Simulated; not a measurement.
# The refractive index n and extinction coefficient k of HfO₂

HfO₂, cubic, space group Fm3̄m (No. 225), a = 5.115 Å. The run used PBE, from independent transitions between the bands, on a mesh of 12 × 12 × 12 k-points, with Gaussian lines of 0.33 eV full width. The curves follow from the dielectric function.

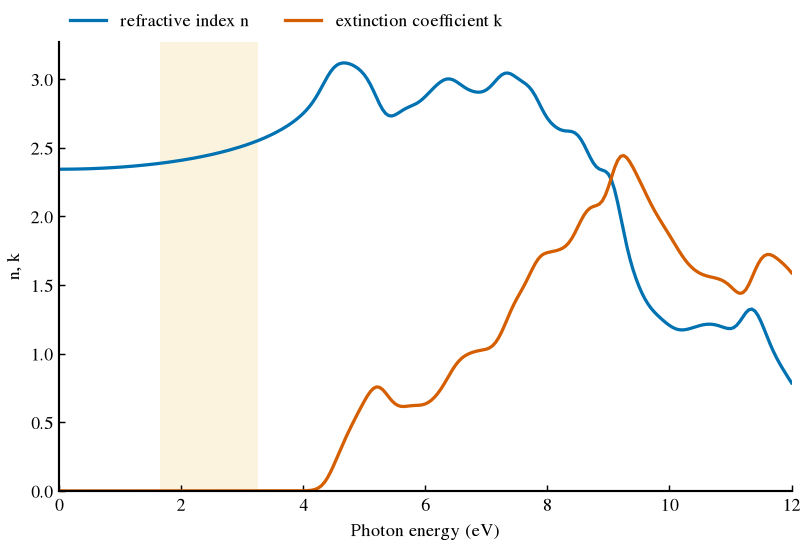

Far below the gap n is 2.34, and at 3 eV it has grown to 2.51. The smallest vertical gap on the mesh is 3.72 eV. k, which sets how fast the wave dies away, is largest at 9.2 eV (2.44). Visible light is shaded. All of it lies below the calculated gap, so a perfect crystal would be colourless at this level.

Small bumps, above all near the onset, can be left over from the k-mesh. Excitons, which would raise the index near the gap, are left out. Local fields are left out too. Since PBE tends to underestimate gaps, a measured index is probably lower. Spin–orbit coupling, sizeable for Hf, isn't included. As a pure bulk crystal this form is stable only at raised temperature.

Cost of the run (SCF and optical response, PBE, HfO2, 3 atoms, k-mesh 8×8×8, cutoff 420 eV, dense mesh 12×12×12): 5.7 s of wall time on 4 threads of Intel Xeon Platinum 8488C (Sapphire Rapids), shared host.
